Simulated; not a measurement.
# Ru_Al (−1) in a 54-atom cell of AlN (F-43m), part 2 of 2

One charge state (−1) of a substitutional impurity in AlN (F-43m), run in a cell of 54 host atoms with 1 Al taken out and 1 Ru put in.

Plane-wave PAW DFT, r2SCAN; relaxation and single points of a defect supercell at fixed charge in a uniform background.

So far: The starting structure; Relaxation, r2SCAN.

## (2) Relaxation, r2SCAN (continued)

Level of this step: plane-wave PAW DFT, r2SCAN; relaxation of all atoms of a defect supercell at fixed charge in a uniform background; PAW set soft_1.

Relaxation path:

```tsv
step	energy less that of the first step (eV)	largest force component (eV/Å)
1	0.0000	3.5812
2	-2.1211	1.8572
3	-2.9212	0.3858
4	-2.9644	0.2744
5	-2.9903	0.4028
6	-3.0399	0.5667
7	-3.3028	0.5125
8	-3.3186	0.7130
9	-3.3970	0.1521
10	-3.4058	0.0642
11	-3.4068	0.1059
12	-3.4072	0.0560
13	-3.4074	0.0024
14	-3.4074	0.0021
```

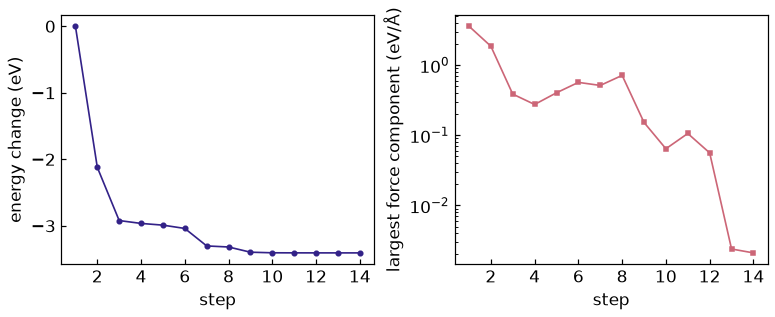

Energy and largest force along the relaxation.

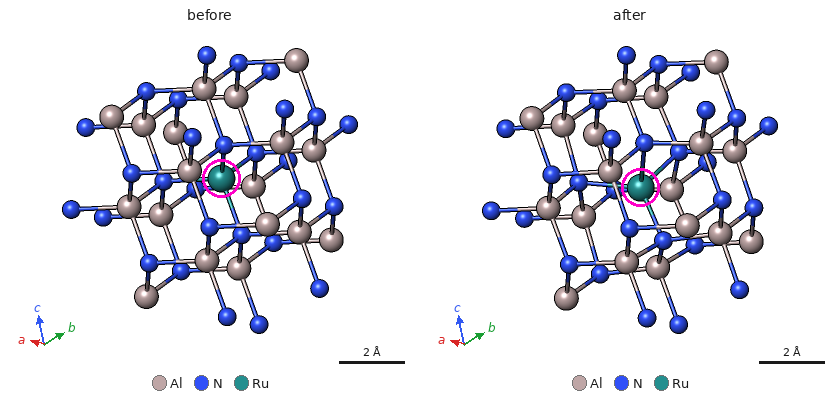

Before and after: the atoms that start within 5 Å of the centre. Ru35, which moves most, is ringed if it is among them.

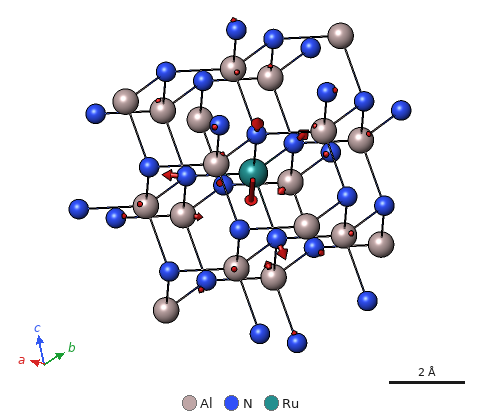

Displacements in the relaxation from the typed sites near the centre, exaggerated, the mean shift taken out; the longest in the cell stands for 0.44 Å.

The atoms that moved most (Å, from the sites as typed, ahead of the random displacement, the mean shift of all atoms taken out):

```tsv
atom	dx	dy	dz	length
Ru35	-0.254	-0.255	-0.255	0.441
N36	0.119	0.119	0.119	0.206
N18	0.111	-0.075	-0.076	0.154
N30	-0.075	0.111	-0.076	0.154
N34	-0.075	-0.075	0.111	0.154
Al29	0.040	-0.070	0.040	0.090
Al17	-0.070	0.040	0.040	0.090
Al33	0.040	0.040	-0.069	0.089
```

The largest force component ends at 0.0021 eV/Å, within the tolerance of 0.02 eV/Å. The energy fell by 3.41 eV, counted from the randomly displaced start.

Neighbours of Ru35 at the end:

```tsv
atom	distance (Å)
N18	1.948
N34	1.948
N30	1.948
N36	2.539
Al17	2.679
Al29	2.680
Al33	2.680
Al5	3.150
Al13	3.150
Al21	3.150
Al25	3.150
Al47	3.150
Al51	3.150
```

## (3) Single point

The relaxed structure is kept and the sampling changed to a 2×2×2 shifted mesh. This run also reports how far each state near the gap is spread.

The sampling is now a 2×2×2 shifted mesh.

qm1.point/input.yaml

```yaml
crystal:
  checkpoint: "../qm1.relax.run"
  host: checkpoint
total_charge: -1
basis:
  ecutwfc: 500
  xc_grid: 2
hamiltonian:
  xc: r2scan
  pseudopotentials: { kind: paw, paw: { folder: soft_1 } }
kpoints:
  mp_grid: { grid: [2, 2, 2], shift: [0.5, 0.5, 0.5] }
scf:
  occupations: { method: fermi_dirac, width: 0.01 }
  max_iter: 100
output:
  forces: true
  eigenvalues: true
  charged_corrections:
    epsilon: 4.64
    static_epsilon: 8.51
    defect_position: [0.333333, 0.666667, 0.666667]
  eigenstates: { localisation: true }
  populations: true
  band_densities: [{ bands: [v1, v1] }, { bands: [c1, c1] }]
  write_density: true
  write_potential: true
  volumetric_format: npy
checkpoint:
  read: "../qm1.relax.run"
  write: "../qm1.point.run"
  compress: false
  write_wavefunctions: false
  write_every: 100000
```

Command:

```bash
$ dft run input.yaml --threads 4 --pin off --max-ram 7536MiB --backend cpu --events-out ev --progress --plain --runs-dir out
```

Numbers of over 12 decimals in the logs are rounded to 6 here.

Output:

```text
[...]
crystal.checkpoint: the structure is that of <dir>, a `relax` run, at its step 14: its result, under r2scan at a charge of -1 e; 54 atoms read, 0 with a starting moment; crystal.structure_sha256 for this input is
[...]
Crystal: 54 atoms, lattice volume = 563.102 Å³
Basis set: ecut = 500 eV, 14331 PW (Γ), exchange–correlation on 144×144×144 points (8 copies of the dense FFT grid, shifted against one another)
Bands: 169, of which v1, the nominal top of the filled ones, is band 115 counted from 1 (114 counted from 0)
Symmetry: 1 space group operations
[...]
k-points: 4 of 8 (time reversal used)
[...]
SCF iter   8: F=-30400.977168 eV  HF=-30400.977168 eV  |F-HF|=9.28e-9  |Δ(HF+E_count)|=   1.81e-8  Δρ=1.90e-6  dr2=2.02e-8  dr2_τ=3.50e-9  ethr=4.35e-11  ⟨swp⟩=15.5  Hψ=5199  notcnv=0
SCF 1 converged in 8 iterations: F = -30400.977168 eV  dr2 = 2.02e-8
[...]
SCF converged after 8 iterations
Free energy (F): -30400.977168 eV
[...]
Internal energy: -30400.977168 eV  (E = F + TS)
E sigma→0 (E₀):  -30400.977168 eV
Fermi energy:    9.942222 eV
[...]
--- Forces (eV/Å), atoms counted from 1 ---
  atom   1  Al     0.03848832     0.03621463     0.03614145
  atom   2  N     -0.04203034    -0.02132131    -0.02059585
  [... 14 atoms left out ...]
  atom  17  Al     0.05292711     0.01332144     0.01417608
  atom  18  N     -0.15308599     0.03414685     0.03405857
  [... 4 atoms left out ...]
  atom  23  Al     0.04163004    -0.01827285     0.04276612
  [... 5 atoms left out ...]
  atom  29  Al     0.01345250     0.05238686     0.01349048
  atom  30  N      0.03380791    -0.15330552     0.03476623
  atom  31  Al     0.04188809     0.04265318    -0.01763297
  [... 1 atom left out ...]
  atom  33  Al     0.01351628     0.01299881     0.05250894
  atom  34  N      0.03373429     0.03470848    -0.15225718
  atom  35  Ru     0.02395672     0.02640760     0.02594729
  atom  36  N     -0.12168757    -0.12119794    -0.12143164
  [... 18 atoms left out ...]
  max |Σ_I F_I| component: 3.27e-2 eV/Å
--- Charged-cell corrections in eV (Makov–Payne, q = -1.000 e, ε = 4.640 of the electrons, 8.510 with the ions) ---
[...]
E_corr1          = +0.542727  (monopole, q²α_M/2εL)
  F Makov-Payne    = n/a  (the rows are of the electrons' constant alone; dft place-levels tells what screens the charge)
[...]
--- Band table (eV) ---
[...]
[... further k-points left out ...]
--- Löwdin populations: 54 sites ---
  site symbol       q [e]
     0     Al      1.8951
     1      N      6.0568
  [... 14 atoms left out ...]
    16     Al      1.9664
    17      N      5.9074
  [... 4 atoms left out ...]
    22     Al      1.9162
  [... 5 atoms left out ...]
    28     Al      1.9664
    29      N      5.9075
    30     Al      1.9162
  [... 1 atom left out ...]
    32     Al      1.9663
    33      N      5.9075
    34     Ru     15.3111
    35      N      6.0990
  [... 18 atoms left out ...]
  spilling = 0.008064 (of n_electrons = 230.000000)
--- Band densities, each state counted as filled ---
  window                                       electrons  max residual (eV)  cut levels
  bands: [v1, v1]                               2.000000             3.1e-9           0
  bands: [c1, c1]                               2.000000             1.4e-4           1
```

Elapsed: 51 s, on 4 threads of Arm Neoverse V1, shared host; peak memory 2.6 GiB.

Under r2SCAN at a 2×2×2 shifted mesh the largest force component on this structure is 0.15 eV/Å, so it isn't at rest in these settings.

From eigenstates.tsv, first k-point; energies on the run's zero. The participation number counts the atoms that a state is spread over, of 54; bands count from 0.

```tsv
spin	band	energy (eV)	occupation	participation	largest share on	share
both	109	7.039	2.00	16.0	N32	0.13
both	110	7.039	2.00	16.0	N54	0.13
both	111	7.043	2.00	5.1	N36	0.38
both	112	9.144	2.00	2.3	Ru35	0.65
both	113	9.144	2.00	2.3	Ru35	0.65
both	114	9.670	2.00	5.0	Ru35	0.39
both	115	10.557	0.00	3.9	Ru35	0.47
both	116	10.557	0.00	3.9	Ru35	0.47
both	117	12.111	0.00	45.5	Al9	0.04
both	118	12.338	0.00	46.7	Al9	0.04
both	119	12.338	0.00	46.7	Al9	0.04
```

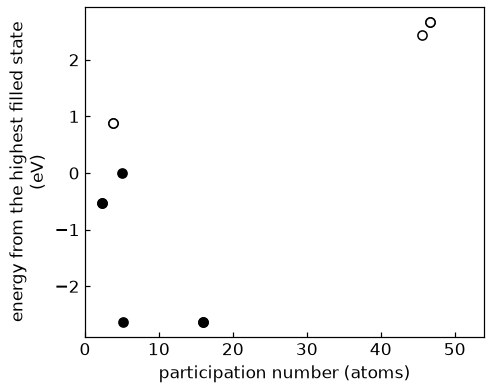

States next to the filling edge at the first k-point: energy against spread. Filled marks are occupied, open marks empty.

Under r2SCAN at the first k-point of a 2×2×2 shifted mesh, the highest filled state is spread over 5 of 54 atoms, and the lowest empty one, 0.89 eV above it, is spread over 4 of 54 atoms.

Valence electrons by atom (Löwdin), nearest atoms first, with the excess over far atoms of the same element, which can also hold differences between inequivalent host sites (the log counts sites from 0):

```tsv
atom	distance from the centre (Å)	electrons	excess
Ru35	0.43	15.311	-
N18	2.03	5.907	-0.150
N30	2.04	5.908	-0.150
N34	2.05	5.907	-0.150
N36	2.11	6.099	0.042
Al17	3.02	1.966	0.068
Al29	3.02	1.966	0.068
Al33	3.03	1.966	0.068
```

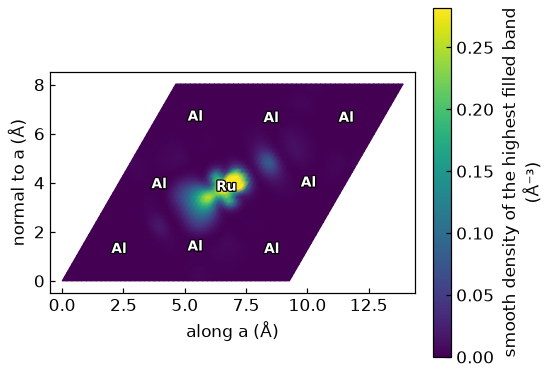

Smooth density of the highest filled band in the ac plane at fractional y = 0.667, through the centre, with atoms of Al and Ru within 0.45 Å of it.

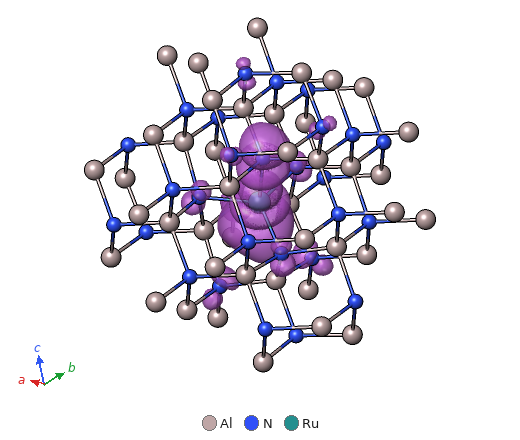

Surface of smooth density of the highest filled band = 0.023 Å⁻³, which holds about 70 % of the integral of its size. Atoms within 5.5 Å of the centre are drawn.

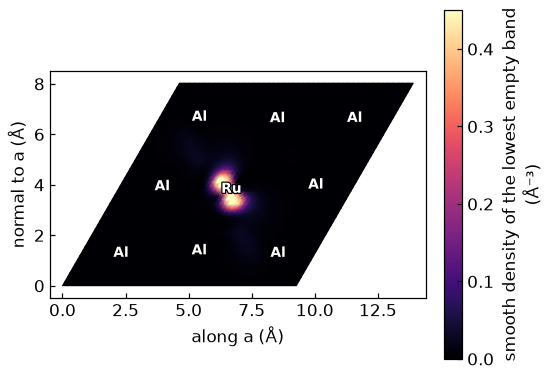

Smooth density of the lowest empty band in the ac plane at fractional y = 0.667, through the centre, with atoms of Al and Ru within 0.45 Å of it.

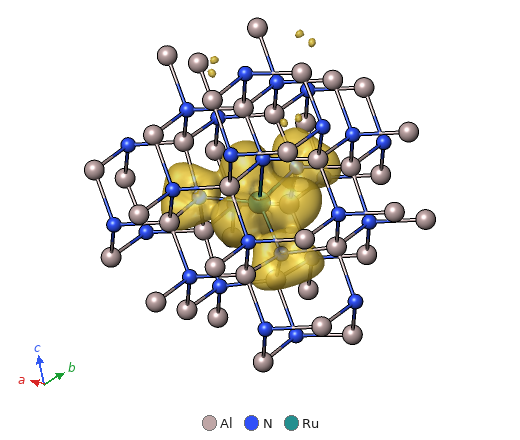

Surface of smooth density of the lowest empty band = 0.015 Å⁻³, which holds about 70 % of the integral of its size. Atoms within 5.5 Å of the centre are drawn.

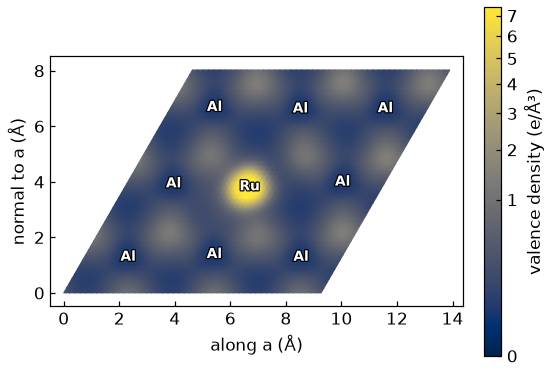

Valence density in the ac plane at fractional y = 0.667, through the centre, with atoms of Al and Ru within 0.45 Å of it. It is the smooth field of the valence electrons, not physical close to the nuclei. The colour scale is stretched toward low values.

From the caveats of place-levels on the r2SCAN run of this state at a 2×2×2 shifted mesh, each cut to its opening words:

- charge −1: its alignment with the host at atomic sites is doubtful: the mean over the far sites moves by +0.1734 eV from their farther parts to their nearer, more than [...]

## (4) What came out

```json
{"charge": "−1", "total moment": "none, the run has no spin polarisation", "energy over the lowest state of this charge, uncorrected": "0.45 eV", "energy gained in the first finished relaxation of this state as set up": "3.41 eV, from the randomly displaced start", "largest displacement from the ideal sites": "0.44 Å", "neighbours of Ru35": "N 1.95, N 1.95, N 1.95, N 2.54, Al 2.68, Al 2.68, Al 2.68 Å", "correction by place-levels, image charge and alignment (r2SCAN)": "-0.11 eV", "move of Ru35 off its site": "0.44 Å", "highest filled state at the first k-point": "spread over 5 of 54 atoms", "lowest empty state at the first k-point": "0.89 eV above it, spread over 4 of 54 atoms"}
```

At charge −1 the cell relaxes by 3.41 eV from its start (a figure that depends in part on that start) in its first finished relaxation; after the last one (r2SCAN) atoms stand up to 0.44 Å from the ideal sites; at the first k-point the highest filled state is spread over 5 of 54 atoms and the lowest empty one lies 0.89 eV above it. place-levels (r2SCAN) holds charge −1 at 4 μB (lowest), 2 μB (0.14 eV over the lowest) and 0 μB (0.45 eV over the lowest), and puts (0/−1) at 3.01 eV above the valence top, with a gap of 3.92 eV. Another run of this charge, with another spin or start, lies 0.45 eV lower under r2SCAN at a 2×2×2 shifted mesh, so this is not the ground state. The energy fell by 3.407 eV from the randomly displaced start; against the sites as typed, Ru35 ends farthest off, by 0.44 Å, once the mean shift is taken out. Limits: r2SCAN makes the gap too small and tends to spread out bound carriers; spin–orbit coupling, which can matter with heavy atoms, is left out; force components of up to 0.15 eV/Å remain in a run at the final settings.

[Logs are printed without paths, hosts, clocks, repeated set-up lines and the standing remarks that a program may print on its own settings, such as how far it seeks lower states.]

[Hosts, paths, dates, database ids (printed as entryN), source tags and the programs' standing remarks are cut or masked in the printed files.]

[A defect's name tells the site on which it was built; relaxed atoms can leave that site.]

[For some hosts the program warned that the k-mesh of the response run may be too coarse for force constants and the static dielectric constant; such warnings are not shown here.]
